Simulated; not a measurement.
**BSiH (singlet): trial inputs and their diagnosis at angle B2–Si1–H3 = 138.1°**

3 inputs are run for BSiH (singlet) as typed; the log has to tell whether the result can be used and what must change.

Computed with an electronic-structure code, Gaussian basis. Level: the settings change from run to run.

11 further runs of the same task are left out: 9 that didn't finish, 2 set aside as unsound or not needed.

## 1. The geometry

The geometry derives from a PBE0/def2-TZVP stationary point (not a proven minimum). One angle is set to the value named; bond lengths are kept.

3 atoms, charge 0, spin multiplicity 1.

Atoms are counted from 1 here; the program's logs count them from 0.

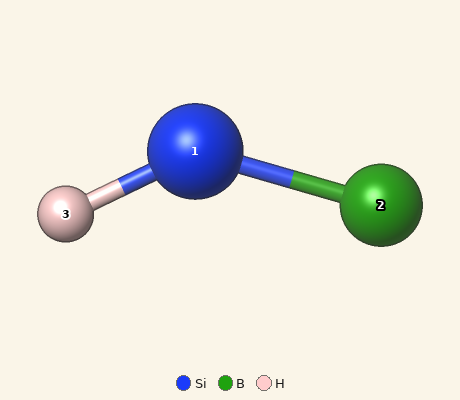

The structure; silicon blue, boron green, hydrogen pink; atoms are numbered from 1 in the order of the file.

## 2. Try 1

Input file in.yaml:

```yaml
crystal:
  periodic: [false, false, false]
  atoms:
    - {symbol: Si, position_ang: [-0.211163, 0.000000, 0.480022]}
    - {symbol: B, position_ang: [0.517729, 0.000000, -1.423771]}
    - {symbol: H, position_ang: [0.330839, 0.000000, 1.895677]}
basis:
  gaussian: {orbitals: 6-31G}
magnetization: {spin_polarized: false}
correlation: {method: mp2, frozen_orbitals: {Si: 20}}
```

Started as:

```
$ dft run in.yaml --threads 1 --pin off --events-out ev --progress --plain --max-ram 2393MiB
```

Log:

```text
Functional definition: HF
  name "HF"
  cite "Fock, Z. Phys. 61, 126 (1930) doi:10.1007/BF01340294"
  parent pbe
  exchange = exact_x
  correlation = 0
Error: "frozen_orbitals" has no count for B
```

Wall time 0.03 s (1 thread of Arm Neoverse V1, shared host).

Diagnosis: The run was refused. The frozen-orbital counts are incomplete or too large. To mend it, leave frozen_orbitals out, or give each element a count that its core has.

## 3. Try 2

Input file in.yaml:

```yaml
crystal:
  periodic: [false, false, false]
  atoms:
    - {symbol: Si, position_ang: [-0.211163, 0.000000, 0.480022]}
    - {symbol: B, position_ang: [0.517729, 0.000000, -1.423771]}
    - {symbol: H, position_ang: [0.330839, 0.000000, 1.895677]}
basis:
  gaussian: {orbitals: 6-31G}
magnetization: {spin_polarized: false}
correlation: {method: afqmc, electrons: all}
```

Same command.

Log:

```text
Error: YAML parse error: error: line 10 column 23: unknown variant `afqmc`, expected one of mp2, rpa, ccsd, ccsd_t, bccd, bccd_t, ccsdt, ccsdt_q, ccsdt_q_b, ccsdtq, fci, sc_nevpt2, fic_nevpt4_sd, fic_mrcisd_q, fic_mrcisd_q_relaxed
  --> <input>:10:23
   |
 8 |   gaussian: {orbitals: 6-31G}
 9 | magnetization: {spin_polarized: false}
10 | correlation: {method: afqmc, electrons: all}
   |                       ^ unknown variant `afqmc`, expected one of mp2, rpa, ccsd, ccsd_t, bccd, bccd_t, ccsdt, ccsdt_q, ccsdt_q_b, ccsdtq, fci, sc_nevpt2, fic_nevpt4_sd, fic_mrcisd_q, fic_mrcisd_q_relaxed
```

It took 0.03 s on 1 thread of Arm Neoverse V1, shared host.

Diagnosis: The run was refused. The method's name isn't one that the program knows. Fix: name one from the list in the message.

## 4. Try 3

Input file in.yaml:

```yaml
crystal:
  periodic: [false, false, false]
  atoms:
    - {symbol: Si, position_ang: [-0.211163, 0.000000, 0.480022]}
    - {symbol: B, position_ang: [0.517729, 0.000000, -1.423771]}
    - {symbol: H, position_ang: [0.330839, 0.000000, 1.895677]}
basis:
  gaussian: {orbitals: def2-TZVPP}
magnetization: {spin_polarized: false}
correlation: {method: ccsdtq, electrons: all}
```

The command is unchanged.

Log:

```text
Functional definition: HF
  name "HF"
  cite "Fock, Z. Phys. 61, 126 (1930) doi:10.1007/BF01340294"
  parent pbe
  exchange = exact_x
  correlation = 0
1017 factors; integrals over basis functions are off by at most 1.5e-7 eV
mean field evaluation 1: about -8542.3575 eV, gradient 9.2e0 eV
mean field evaluation 2: about -8542.3583 eV, gradient 9.2e0 eV
mean field evaluation 4: about -8543.0079 eV, gradient 1.7e0 eV
mean field evaluation 8: about -8543.0490 eV, gradient 2.3e-1 eV
mean field evaluation 16: about -8543.1139 eV, gradient 9.1e-1 eV
mean field evaluation 32: about -8542.3583 eV, gradient 9.2e0 eV
mean field evaluation 64: about -8543.5219 eV, gradient 9.1e-1 eV
mean field evaluation 96: about -8543.0526 eV, gradient 3.8e-2 eV
mean field evaluation 128: about -8543.6326 eV, gradient 1.3e-1 eV
mean field evaluation 160: about -8538.9615 eV, gradient 4.9e-1 eV
mean field -8543.63317075 eV, -313.9727279425 hartree, gradient 1.0e-6 eV, S^2 0.000000; 7 other end points of the search recorded, 0 dependent functions left out; unrestricted orbitals would lower it
determinant -8543.63317075 eV, -313.9727279425 hartree, with singles and doubles -8553.96765499 eV, -314.3525132333 hartree
determinant -8543.05268441 eV, -313.9513954629 hartree, with singles and doubles -8554.08963915 eV, -314.3569960686 hartree
determinant -8543.63317075 eV, -313.9727279425 hartree, with singles and doubles -8553.85569799 eV, -314.3483988894 hartree
determinant -8543.05268441 eV, -313.9513954629 hartree, with singles and doubles -8553.96480075 eV, -314.3524083421 hartree
mean field evaluation 192: about -8543.0527 eV, gradient 2.6e-6 eV
reference -8543.05268441 eV, -313.9513954629 hartree; 10, 10 occupied and 77, 77 virtual orbitals, 1017 factors
Error: with its amplitudes the run needs 446.21 GiB of memory by its plan, which may be too low or too high, and 2.33 GiB are given
refused for memory
```

Run time: 21 s. Hardware: 1 thread of Arm Neoverse V1, shared host; peak memory 0.36 GiB.

Diagnosis: The run was refused for memory. The method is too large for the memory allowed. Cure: freeze cores, shrink the basis or take a lower level.

## 5. Summary

```csv
try,level,ended,cause,time
1,MP2 on RHF/6-31G,refused,the frozen-orbital counts are incomplete or too large,0.03 s
2,'afqmc'/6-31G,refused,the method's name isn't one that the program knows,0.03 s
3,CCSDTQ on RHF/def2-TZVPP,out of memory,the method is too large for the memory allowed,21 s
```

2 refused, 1 out of memory.
